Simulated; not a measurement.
# Charge state 0 of Ca_Al in AlN (P6_3mc)

How does the lattice of AlN (P6_3mc) respond to Ca_Al at charge 0, and which states lie at the filling edge? The model is a cell of 96 host atoms with 1 Al taken out and 1 Ca put in.

Calculated with an electronic-structure code; plane-wave PAW DFT, PBE; relaxation and single points of a defect supercell.

### Step 1. The structure

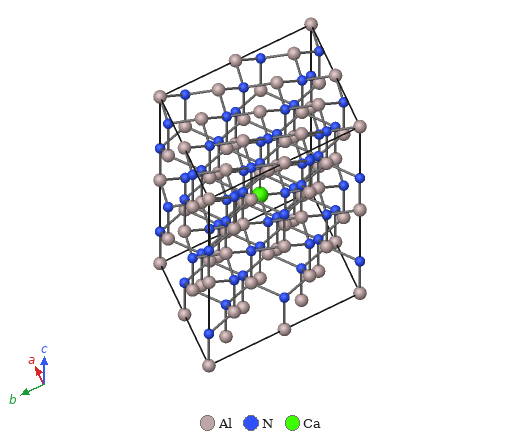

The cell as given, from a free direction (aluminium light grey, nitrogen blue, calcium green). Some periodic images of atoms are drawn too.

The cell holds 96 atoms: 47 Al, 48 N and 1 Ca. Cell: a = 10.844 Å, b = 10.844 Å, c = 10.036 Å, α = 90.0°, β = 90.0°, γ = 120.0°. It derives from AlN (space group P6_3mc). Nearest the centre at fractional (0.667, 0.667, 0.500): Ca77 at 0.00 Å, N82 at 1.90 Å, N84 at 1.90 Å, N83 at 1.90 Å, N92 at 1.91 Å, Al73 at 3.09 Å, Al75 at 3.09 Å, Al74 at 3.09 Å.

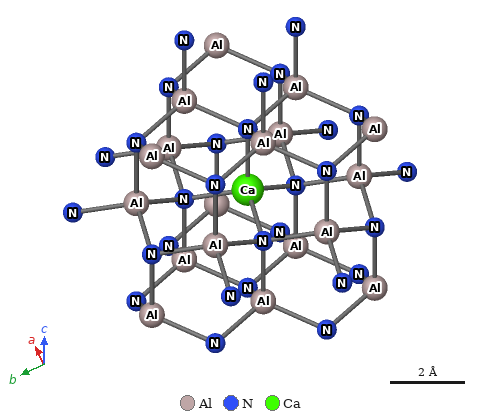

The atoms within 5 Å of the centre.

Screening for the image-charge correction: ε∞ = (4.48, 4.48, 4.70), ε0 = (8.29, 8.29, 9.84), from a response run on this crystal (DFPT, PBE) at that run's own cell.

The cell's shortest repeat is 10.0 Å.

Spin is on, and the cell's moment is fixed at 1 μB.

### Step 2. Relaxing the atoms, PBE

Each atom starts 0.05 Å or so off its site in a random direction: a symmetric start keeps its symmetry, and would miss off-centre moves and Jahn–Teller distortions. Forces are taken at the zone centre alone. The electron count is odd, so at least one spin is unpaired; this run locks the moment at 1 μB.

The input, q0_M1.relax_smeared/input.yaml:

```yaml
crystal:
  lattice:
    - [4.69544249, 2.71091498, 0.0]
    - [-4.69544249, 2.71091498, 0.0]
    - [0.0, 0.0, 5.01779134]
  atoms:
    - { symbol: Al, position: [0.0, 0.33333333, 0.50021897] }
    - { symbol: Al, position: [0.33333333, 0.0, 0.50021897] }
    - { symbol: Al, position: [0.66666667, 0.66666667, 0.50021897] }
    - { symbol: Al, position: [0.0, 0.66666667, 1.00021896] }
    - { symbol: Al, position: [0.33333333, 0.33333333, 1.00021896] }
    - { symbol: Al, position: [0.66666667, 0.0, 1.00021896] }
    - { symbol: "N", position: [0.0, 0.66666667, 0.38177103] }
    - { symbol: "N", position: [0.33333333, 0.33333333, 0.38177103] }
    - { symbol: "N", position: [0.66666667, 0.0, 0.38177103] }
    - { symbol: "N", position: [0.0, 0.33333333, 0.88177103] }
    - { symbol: "N", position: [0.33333333, 0.0, 0.88177103] }
    - { symbol: "N", position: [0.66666667, 0.66666667, 0.88177103] }
  supercell: [2, 2, 2]
  defects: [{ substitution: { at: 76, symbol: Ca } }]
basis:
  ecutwfc: 420
  xc_grid: 2
hamiltonian:
  xc: pbe
kpoints:
  mp_grid: { grid: [1, 1, 1] }
magnetization:
  spin_polarized: true
  initial_magnetization: 1
  spin_locking: { lock_magnetization: hard }
scf:
  occupations: { method: fermi_dirac, width: 0.01 }
  max_iter: 80
output:
  forces: true
  charged_corrections: { epsilon: [4.48, 4.48, 4.7], static_epsilon: [8.29, 8.29, 9.84] }
relax:
  f_tol: 0.01
  max_steps: 80
  random_displacement: { amplitude: 0.05, seed: 8628 }
checkpoint:
  write: "../q0_M1.relax_smeared.run"
  compress: false
  write_wavefunctions: true
  write_every: 100000
```

Run with:

```bash
$ dft run input.yaml --threads 4 --pin off --max-ram 9420MiB --backend cpu --events-out ev --progress --plain --runs-dir out
```

Numbers of over 12 decimals in the logs are rounded to 6 here.

The log of the run:

```text
[... repeated set-up lines and file paths are left out, and long positions are rounded to six places ...]
Engine: dft, aarch64-unknown-linux-gnu
Pseudopotentials: kind: paw
Pseudopotential: Al, paw, valence charge 3, recommended cutoff 420 eV (normal), Al.paw
Pseudopotential: N, paw, valence charge 5, recommended cutoff 420 eV (normal), N.paw
Pseudopotential: Ca, paw, valence charge 10, recommended cutoff 420 eV (normal), Ca.paw
Functional definition: PBE
  parameter kappa = 0.804
  parameter beta = 0.066725
  exchange = pbe_x(kappa = kappa, mu = beta*pi^2/3)
  correlation = pbe_c(beta = beta)
Crystal: 96 atoms, lattice volume = 1021.939 Å³
Basis set: ecut = 420 eV, 20001 PW (Γ), exchange–correlation on 150×150×144 points (8 copies of the dense FFT grid, shifted against one another)
Bands: 292, of which v1, the nominal top of the filled ones, is band 196 counted from 1 (195 counted from 0)
Symmetry: 1 space group operations
k-points: 1
Non-local potential: Al, projectors of the file, l = 0: 2, l = 1: 2, l = 2: 1
Non-local potential: N, projectors of the file, l = 0: 2, l = 1: 2, l = 2: 1
Non-local potential: Ca, projectors of the file, l = 0: 3, l = 1: 2, l = 2: 2
PAW form: soft (Blöchl's): semilocal exchange-correlation on the pseudo side does not see the compensation charge
PAW one-centre angular grid: Al, 110 points (default); XC on 64 Gauss nodes
PAW one-centre angular grid: N, 110 points (default); XC on 64 Gauss nodes
PAW one-centre angular grid: Ca, 110 points (default); XC on 64 Gauss nodes
Initial density: superposition of atomic densities (chi_scale 0.1, normalization cell, long waves kept (reshape's long-wave potential 0.31 eV rms))
Starting moments: Σ|m| = 1 μB on 96 of 96 sites
Initial wavefunctions: pseudopotential atomic-orbital guess
Functional: x = pbe(κ = 0.804, μ = 0.219515), c = pbe(β = 0.066725)
SCF iter   1: F=—  HF=-45709.434710 eV  |F-HF|=—  |Δ(HF+E_count)|=         —  Δρ=6.87e-2 (↑6.87e-2 ↓6.77e-2)  dr2=2.61e2  dr2_m=2.23e-2  M=1.000 μB ∫|m|=1.005 μB  β_m=0.30  ethr=3.10e-3  ⟨swp⟩=9.0  Hψ=3113  notcnv=0  defer=72
preconditioner: auto → Resta (q_TF=auto, 2.325 Å⁻¹)  ε∞=3.7  [insulator: Δε(μ)=0.041 eV  Ē_g=13.722 eV  σ=0.010 eV  W_gap=0.77  n_scr=216 (ndim 8)  ℏωp=22.7 eV  f_vac=0.000  D(μ)=20.39/eV (n_scr^D=132)  ε∞_Penn≈3.7]
spin=Collinear: Resta preconditioning applied to the charge; magnetization (m = ρ↑ − ρ↓) channel mixes plain (no charge-response kernel on spin).
SCF iter   2: F=—  HF=-45650.972622 eV  |F-HF|=—  |Δ(HF+E_count)|=    5.85e1  Δρ=3.35e-2 (↑3.35e-2 ↓3.30e-2)  dr2=6.88e1  dr2_m=9.79e-3  M=1.000 μB ∫|m|=1.019 μB  β_m=0.44  ethr=3.10e-3  ⟨swp⟩=3.0  Hψ=1098  notcnv=0  defer=174
SCF iter   3: F=—  HF=-45633.282233 eV  |F-HF|=—  |Δ(HF+E_count)|=    1.77e1  Δρ=1.79e-2 (↑1.37e-2 ↓1.79e-2)  dr2=6.48e0  dr2_m=2.87e-1  M=1.000 μB ∫|m|=1.131 μB  β_m=0.60  ethr=3.10e-3  ⟨swp⟩=3.0  Hψ=1098  notcnv=0  defer=174
SCF iter   4: F=—  HF=-45633.172353 eV  |F-HF|=—  |Δ(HF+E_count)|=   1.10e-1  Δρ=1.35e-2 (↑7.81e-3 ↓1.35e-2)  dr2=4.54e0  dr2_m=2.27e-1  M=1.000 μB ∫|m|=1.118 μB  β_m=0.62  ethr=1.66e-3  ⟨swp⟩=2.0  Hψ=1032  notcnv=0  defer=174
SCF iter   5: F=—  HF=-45632.972593 eV  |F-HF|=—  |Δ(HF+E_count)|=   2.00e-1  Δρ=8.41e-3 (↑4.31e-3 ↓8.41e-3)  dr2=1.96e0  dr2_m=8.18e-2  M=1.000 μB ∫|m|=1.102 μB  β_m=0.51  ethr=1.16e-3  ⟨swp⟩=2.5  Hψ=817  notcnv=0  defer=174
SCF iter   6: F=—  HF=-45632.744561 eV  |F-HF|=—  |Δ(HF+E_count)|=   2.28e-1  Δρ=8.35e-3 (↑1.09e-3 ↓8.35e-3)  dr2=1.25e0  dr2_m=1.57e-1  M=1.000 μB ∫|m|=1.098 μB  β_m=0.60  ethr=5.02e-4  ⟨swp⟩=2.0  Hψ=850  notcnv=0  defer=174
SCF iter   7: F=—  HF=-45632.765902 eV  |F-HF|=—  |Δ(HF+E_count)|=   2.13e-2  Δρ=9.66e-3 (↑1.39e-3 ↓9.66e-3)  dr2=1.78e0  dr2_m=1.93e-1  M=1.000 μB ∫|m|=1.119 μB  β_m=0.44  ethr=3.19e-4  ⟨swp⟩=1.5  Hψ=694  notcnv=0  defer=174
SCF iter   8: F=—  HF=-45632.740668 eV  |F-HF|=—  |Δ(HF+E_count)|=   2.52e-2  Δρ=5.43e-3 (↑6.74e-4 ↓5.43e-3)  dr2=5.26e-1  dr2_m=6.31e-2  M=1.000 μB ∫|m|=1.103 μB  β_m=0.42  ethr=3.19e-4  ⟨swp⟩=2.0  Hψ=570  notcnv=0  defer=174
SCF iter   9: F=—  HF=-45632.718873 eV  |F-HF|=—  |Δ(HF+E_count)|=   2.18e-2  Δρ=3.10e-3 (↑3.64e-4 ↓3.10e-3)  dr2=1.57e-1  dr2_m=2.31e-2  M=1.000 μB ∫|m|=1.090 μB  β_m=0.71  ethr=1.35e-4  ⟨swp⟩=1.0  Hψ=410  notcnv=0  defer=174
SCF iter  10: F=—  HF=-45632.725557 eV  |F-HF|=—  |Δ(HF+E_count)|=   6.68e-3  Δρ=5.15e-3 (↑4.13e-4 ↓5.15e-3)  dr2=4.71e-1  dr2_m=5.73e-2  M=1.000 μB ∫|m|=1.094 μB  β_m=0.49  ethr=4.01e-5  ⟨swp⟩=2.0  Hψ=562  notcnv=0  defer=174  recentre
SCF iter  11: F=—  HF=-45632.716430 eV  |F-HF|=—  |Δ(HF+E_count)|=   9.13e-3  Δρ=1.04e-3 (↑1.59e-4 ↓1.04e-3)  dr2=1.77e-2  dr2_m=2.63e-3  M=1.000 μB ∫|m|=1.086 μB  β_m=0.51  ethr=4.01e-5  ⟨swp⟩=2.0  Hψ=413  notcnv=0  defer=174
SCF iter  12: F=—  HF=-45632.716806 eV  |F-HF|=—  |Δ(HF+E_count)|=   3.75e-4  Δρ=8.07e-4 (↑5.70e-5 ↓8.07e-4)  dr2=1.09e-2  dr2_m=1.47e-3  M=1.000 μB ∫|m|=1.086 μB  β_m=0.66  ethr=4.52e-6  ⟨swp⟩=2.0  Hψ=572  notcnv=0  defer=174
SCF iter  13: F=—  HF=-45632.716668 eV  |F-HF|=—  |Δ(HF+E_count)|=   1.38e-4  Δρ=9.00e-5 (↑3.83e-5 ↓9.00e-5)  dr2=1.62e-4  dr2_m=1.69e-5  M=1.000 μB ∫|m|=1.086 μB  β_m=0.63  ethr=2.78e-6  ⟨swp⟩=1.0  Hψ=410  notcnv=0  defer=174
SCF iter  14: F=—  HF=-45632.717783 eV  |F-HF|=—  |Δ(HF+E_count)|=   1.12e-3  Δρ=2.37e-4 (↑1.28e-5 ↓2.37e-4)  dr2=8.94e-4  dr2_m=1.32e-4  M=1.000 μB ∫|m|=1.087 μB  β_m=0.63  ethr=4.14e-8  ⟨swp⟩=2.0  Hψ=886  notcnv=0  defer=174
SCF iter  15: F=—  HF=-45632.717774 eV  |F-HF|=—  |Δ(HF+E_count)|=   9.38e-6  Δρ=1.04e-4 (↑9.28e-6 ↓1.04e-4)  dr2=1.85e-4  dr2_m=2.45e-5  M=1.000 μB ∫|m|=1.087 μB  β_m=0.57  ethr=4.14e-8  ⟨swp⟩=2.0  Hψ=604  notcnv=0  defer=174
SCF iter  16: F=—  HF=-45632.717770 eV  |F-HF|=—  |Δ(HF+E_count)|=   3.51e-6  Δρ=3.92e-5 (↑2.61e-6 ↓3.92e-5)  dr2=2.60e-5  dr2_m=3.62e-6  M=1.000 μB ∫|m|=1.087 μB  β_m=0.66  ethr=4.14e-8  ⟨swp⟩=1.0  Hψ=410  notcnv=0  defer=174
SCF iter  17: F=—  HF=-45632.717770 eV  |F-HF|=—  |Δ(HF+E_count)|=   5.42e-7  Δρ=2.34e-5 (↑2.27e-6 ↓2.34e-5)  dr2=9.18e-6  dr2_m=1.24e-6  M=1.000 μB ∫|m|=1.087 μB  β_m=0.56  ethr=6.64e-9  ⟨swp⟩=1.5  Hψ=411  notcnv=0  defer=174
SCF iter  18: F=—  HF=-45632.717770 eV  |F-HF|=—  |Δ(HF+E_count)|=   7.12e-8  Δρ=1.19e-5 (↑7.26e-7 ↓1.19e-5)  dr2=2.33e-6  dr2_m=3.40e-7  M=1.000 μB ∫|m|=1.087 μB  β_m=0.55  ethr=6.39e-10  ⟨swp⟩=2.0  Hψ=1204  notcnv=0
SCF iter  19: F=—  HF=-45632.717769 eV  |F-HF|=—  |Δ(HF+E_count)|=   6.37e-8  Δρ=5.34e-6 (↑4.93e-7 ↓5.34e-6)  dr2=4.75e-7  dr2_m=6.66e-8  M=1.000 μB ∫|m|=1.087 μB  β_m=0.48  ethr=5.95e-10  ⟨swp⟩=2.5  Hψ=987  notcnv=0
[...]
relax step   6: F+E_penalty+E_count = -45638.85940076 eV  Δ(F+E_penalty+E_count) = -1.597e-3 eV  max|allowed force component| = 2.100e-2 eV/Å  Δτ_max = 0.0082 Å  (14 SCF iters, dr2 threshold 1.51e-7 eV, accepted)
SCF iter   1: F=—  HF=-45638.865722 eV  |F-HF|=—  |Δ(HF+E_count)|=         —  Δρ=4.65e-3 (↑2.51e-4 ↓4.65e-3)  dr2=4.02e-1  dr2_m=5.14e-2  M=1.000 μB ∫|m|=1.101 μB  β_m=0.30  ethr=1.31e-4  ⟨swp⟩=5.0  Hψ=1250  notcnv=0  defer=101
SCF iter   2: F=—  HF=-45638.939139 eV  |F-HF|=—  |Δ(HF+E_count)|=   7.34e-2  Δρ=7.45e-3 (↑9.55e-4 ↓7.45e-3)  dr2=1.28e0  dr2_m=1.08e-1  M=1.000 μB ∫|m|=1.125 μB  β_m=0.19  ethr=1.03e-4  ⟨swp⟩=2.0  Hψ=834  notcnv=0  defer=146  recentre
SCF iter   3: F=—  HF=-45638.866505 eV  |F-HF|=—  |Δ(HF+E_count)|=   7.26e-2  Δρ=4.04e-3 (↑3.15e-4 ↓4.04e-3)  dr2=3.50e-1  dr2_m=3.55e-2  M=1.000 μB ∫|m|=1.099 μB  β_m=0.13  ethr=1.03e-4  ⟨swp⟩=2.0  Hψ=708  notcnv=0  defer=146
SCF iter   4: F=—  HF=-45638.862525 eV  |F-HF|=—  |Δ(HF+E_count)|=   3.98e-3  Δρ=2.77e-3 (↑3.02e-4 ↓2.77e-3)  dr2=1.76e-1  dr2_m=1.59e-2  M=1.000 μB ∫|m|=1.094 μB  β_m=0.56  ethr=8.95e-5  ⟨swp⟩=1.0  Hψ=410  notcnv=0  defer=153
SCF iter   5: F=—  HF=-45638.863688 eV  |F-HF|=—  |Δ(HF+E_count)|=   1.16e-3  Δρ=4.00e-3 (↑1.04e-4 ↓4.00e-3)  dr2=3.07e-1  dr2_m=3.82e-2  M=1.000 μB ∫|m|=1.097 μB  β_m=0.78  ethr=4.49e-5  ⟨swp⟩=1.5  Hψ=411  notcnv=0  defer=169
SCF iter   6: F=—  HF=-45638.862601 eV  |F-HF|=—  |Δ(HF+E_count)|=   1.09e-3  Δρ=3.43e-3 (↑7.60e-5 ↓3.43e-3)  dr2=2.35e-1  dr2_m=2.72e-2  M=1.000 μB ∫|m|=1.094 μB  β_m=0.58  ethr=4.49e-5  ⟨swp⟩=1.0  Hψ=410  notcnv=0  defer=169
SCF iter   7: F=—  HF=-45638.858750 eV  |F-HF|=—  |Δ(HF+E_count)|=   3.85e-3  Δρ=3.77e-4 (↑4.52e-5 ↓3.77e-4)  dr2=3.01e-3  dr2_m=3.08e-4  M=1.000 μB ∫|m|=1.086 μB  β_m=0.45  ethr=4.49e-5  ⟨swp⟩=1.0  Hψ=410  notcnv=0  defer=169
SCF iter   8: F=—  HF=-45638.858689 eV  |F-HF|=—  |Δ(HF+E_count)|=   6.04e-5  Δρ=1.17e-4 (↑1.43e-5 ↓1.17e-4)  dr2=2.60e-4  dr2_m=3.00e-5  M=1.000 μB ∫|m|=1.087 μB  β_m=0.46  ethr=7.69e-7  ⟨swp⟩=2.0  Hψ=415  notcnv=0  defer=174
SCF iter   9: F=—  HF=-45638.858678 eV  |F-HF|=—  |Δ(HF+E_count)|=   1.14e-5  Δρ=3.90e-5 (↑8.77e-6 ↓3.90e-5)  dr2=2.58e-5  dr2_m=4.37e-6  M=1.000 μB ∫|m|=1.087 μB  β_m=0.73  ethr=6.65e-8  ⟨swp⟩=1.0  Hψ=410  notcnv=0  defer=174
SCF iter  10: F=—  HF=-45638.859779 eV  |F-HF|=—  |Δ(HF+E_count)|=   1.10e-3  Δρ=6.30e-5 (↑4.55e-6 ↓6.30e-5)  dr2=8.08e-5  dr2_m=9.35e-6  M=1.000 μB ∫|m|=1.087 μB  β_m=0.73  ethr=6.60e-9  ⟨swp⟩=2.0  Hψ=589  notcnv=0  defer=171
SCF iter  11: F=—  HF=-45638.859779 eV  |F-HF|=—  |Δ(HF+E_count)|=   9.07e-7  Δρ=3.43e-5 (↑1.75e-6 ↓3.43e-5)  dr2=2.47e-5  dr2_m=2.69e-6  M=1.000 μB ∫|m|=1.087 μB  β_m=0.55  ethr=6.60e-9  ⟨swp⟩=1.5  Hψ=411  notcnv=0  defer=171
SCF iter  12: F=—  HF=-45638.859778 eV  |F-HF|=—  |Δ(HF+E_count)|=   3.66e-7  Δρ=9.54e-6 (↑4.65e-7 ↓9.54e-6)  dr2=1.83e-6  dr2_m=2.12e-7  M=1.000 μB ∫|m|=1.087 μB  β_m=0.59  ethr=6.33e-9  ⟨swp⟩=1.0  Hψ=410  notcnv=0  defer=171
SCF iter  13: F=—  HF=-45638.859778 eV  |F-HF|=—  |Δ(HF+E_count)|=   1.59e-8  Δρ=5.66e-6 (↑4.03e-7 ↓5.66e-6)  dr2=6.86e-7  dr2_m=7.03e-8  M=1.000 μB ∫|m|=1.087 μB  β_m=0.44  ethr=4.67e-10  ⟨swp⟩=1.0  Hψ=410  notcnv=0  defer=171
SCF iter  14: F=-45638.859778 eV  HF=-45638.859778 eV  |F-HF|=2.73e-8  |Δ(HF+E_count)|=   1.10e-8  Δρ=1.39e-6 (↑1.97e-7 ↓1.39e-6)  dr2=3.55e-8  dr2_m=4.68e-9  M=1.000 μB ∫|m|=1.087 μB  ethr=2.56e-11  ⟨swp⟩=1.5  Hψ=1085  notcnv=0
SCF 7 converged in 14 iterations: F = -45638.859778 eV  dr2 = 3.55e-8
relax step   7: F+E_penalty+E_count = -45638.85977809 eV  Δ(F+E_penalty+E_count) = -3.773e-4 eV  max|allowed force component| = 6.303e-3 eV/Å  Δτ_max = 0.0136 Å  (14 SCF iters, accepted)
NSCF: frozen V_eff on 1 k-points
the band table was solved once a step of the walk had ended and its energy, with any forces and stress, was formed, with the checks that follow a solve (2676 applications of the Hamiltonian). They found nothing against the state; [...]
SCF converged after 14 iterations
Stability checked in part: among states of this total moment the steps that led to this state did not find it unstable. No probe was made; neither looks for a lower state of another moment (fixed_total_moment; see scf.lower_state_search)
Magnetization: 1.0000 μB (196.0000 up, 195.0000 down)
Absolute magnetization: 1.0907 μB (∫|ρ↑−ρ↓|, with the PAW one-centre terms)
Spin contamination: 0.0021 ħ² per cell (⟨S²⟩ above its minimum at these occupations)
Per-site moments (μB) at R_I (Å): [(-6.0330449930996845e-5, 0.782344), (-5.469068304722139e-5, 0.782291), (-2.9000112569360402e-5, 0.781806), [... 93 left out ...]
Free energy (F): -45638.859778 eV
Harris-Foulkes:  -45638.859778 eV  (|F-HF|=2.73e-8)
Internal energy: -45638.845247 eV  (E = F + TS)
E sigma→0 (E₀):  -45638.852512 eV
Entropy (-TS):   -0.014531 eV (-0.151 meV/atom)
Fermi energy:    7.237331 (↑ 9.132868, ↓ 7.237325) eV
--- Per-component energies (eV) ---
  E_band       = 581.954085
  E_kinetic    = 7890.054705
  E_local      = -11571.750735  (includes V_loc(G=0)·N_el)
  E_nonlocal   = 2710.637376
  E_hartree    = 4022.165905
  E_xc         = -4980.106548
  E_vxc        = -5317.358976  (∫ρ·V_xc dr)
  E_paw        = -28955.204343  (= ΣΔE_a)
  E_vpaw       = -1173.964868  (= ΣTr[D̂ρ^β])
  E_aug_tail   = 0.004687  (compensation charges beyond the density's cutoff)
  E_ewald      = -14754.646294
  E_smearing   = -0.014531  (= −TS)
  E_closure    = -0.000000  (closes the sum)
  Σ components = -45638.859778   (vs F -45638.859778, Δ=0.00e0)
--- Forces (eV/Å), atoms counted from 1 ---
  atom   1  Al     0.00011226     0.00166084    -0.00041536
  atom   2  Al    -0.00003513    -0.00210547    -0.00106841
  [... 70 atoms left out ...]
  atom  73  Al    -0.00054528     0.00133239    -0.00395792
  atom  74  Al    -0.00041958    -0.00013554    -0.00302299
  atom  75  Al    -0.00200668     0.00111433    -0.00146752
  [... 1 atom left out ...]
  atom  77  Ca     0.00114198     0.00031242     0.00627169
  [... 4 atoms left out ...]
  atom  82  N     -0.00379067    -0.00242415    -0.00144215
  atom  83  N     -0.00067616    -0.00076334    -0.00586042
  atom  84  N     -0.00025908     0.00045385     0.00006988
  atom  85  Al     0.00064897    -0.00085541    -0.00010886
  [... 1 atom left out ...]
  atom  87  Al     0.00068103     0.00085185     0.00195308
  [... 4 atoms left out ...]
  atom  92  N     -0.00224396     0.00086030    -0.00119440
  [... 4 atoms left out ...]
  max |Σ_I F_I| component: 8.63e-4 eV/Å
--- Band table (eV) ---
  k-point 0 ↑: bands = ["-30.3422", "-11.7577", "-11.7514", "-11.6101", [... 284 left out ...] "17.2525", "17.2530", "17.2910", "17.4214"]
  k-point 0 ↓: bands = ["-30.3004", "-11.6889", "-11.6853", "-11.5899", [... 284 left out ...] "17.2617", "17.2624", "17.3022", "17.4282"]
--- Relaxed structure (7 steps of the walk, 6 accepted, 0 SCFs on fresh bases) ---
  F+E_penalty+E_count = -45638.85977809 eV   max|allowed force component| = 6.303e-3 eV/Å
  atoms:
    - { symbol: Al, position: [7.217194998229703e-5, 0.167984, 0.250115] }
    - { symbol: Al, position: [0.167435, 0.000728, 0.250168] }
    [... 70 atoms left out ...]
    - { symbol: Al, position: [0.493929, 0.666851, 0.244522] }
    - { symbol: Al, position: [0.666252, 0.494410, 0.244200] }
    - { symbol: Al, position: [0.838655, 0.839252, 0.244206] }
    [... 1 atom left out ...]
    - { symbol: Ca, position: [0.666662, 0.666801, 0.490018] }
    [... 4 atoms left out ...]
    - { symbol: N, position: [0.470995, 0.666882, 0.430281] }
    - { symbol: N, position: [0.666204, 0.470873, 0.430123] }
    - { symbol: N, position: [0.862084, 0.862765, 0.430089] }
    - { symbol: Al, position: [0.499269, 0.666856, 0.755772] }
    [... 1 atom left out ...]
    - { symbol: Al, position: [0.833276, 0.833873, 0.755848] }
    [... 4 atoms left out ...]
    - { symbol: N, position: [0.666303, 0.666832, 0.714964] }
    [... 4 atoms left out ...]
```

It took 3.1 min on 4 threads of Arm Neoverse V1, shared host; peak memory 2 GiB; 12 min of CPU time.

(Part 1 of 2 ends here.)

[Logs are printed without paths, hosts, clocks, repeated set-up lines and the standing remarks that a program may print on its own settings, such as how far it seeks lower states.]

[Hosts, paths, dates, database ids (printed as entryN), source tags and the programs' standing remarks are cut or masked in the printed files.]

[A defect's name tells the site on which it was built; relaxed atoms can leave that site.]

[For some hosts the program warned that the k-mesh of the response run may be too coarse for force constants and the static dielectric constant; such warnings are not shown here.]
